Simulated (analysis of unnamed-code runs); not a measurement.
# V_F in ScF₃: formation energy and charge states

An F vacancy (V_F) in ScF₃ (R32), in a supercell of 48 atoms. The energies are PBEsol results of Quantum ESPRESSO. Zero on the horizontal axis is the valence edge.

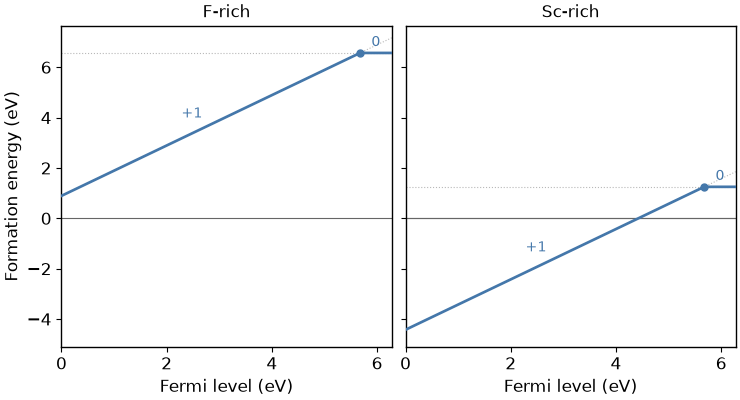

As the Fermi level rises through the gap, the lowest state goes +1 → 0. The transition level is ε(+1/0) = 5.68 eV above the valence edge. Going from F-rich to Sc-rich conditions lowers all formation energies by 5.32 eV and leaves the transition levels where they are. Dotted lines continue the other charge states. Under Sc-rich conditions the energy falls below zero for some positions of the Fermi level, where the crystal would take up the defect by itself. Each limit is set by that element alone; where another compound of these elements is stable, the true range is narrower. Charge states from +1 to 0 were run. The corrections for finite cell size reach 0.23 eV. The gap of 6.28 eV is that of PBEsol, which is as a rule too small; with a hybrid functional levels can move by an eV or more too. Whether ScF₃ takes this structure at room conditions isn't tested here.

Values given without a source come from calculations.

Wall times in the study that this comes from, which may hold more runs than are used here (Quantum ESPRESSO's pw.x and pp.x, relaxation of atoms and post-processing, Sc12F35, 47 atoms), all on 4 MPI ranks of Arm Neoverse V1, shared host:

| level | charge | cutoff | wall time |
| --- | --- | --- | --- |
| PBEsol | -1 | 367.4 eV | 20 min |
| PBEsol | +1 | 367.4 eV | 15 min |
| PBEsol, spin-polarised | 0 | 367.4 eV | 15 min |
| PBEsol | +1 | 544.2 eV | 12 min |
| PBEsol, spin-polarised | 0 | 544.2 eV | 4.4 min |
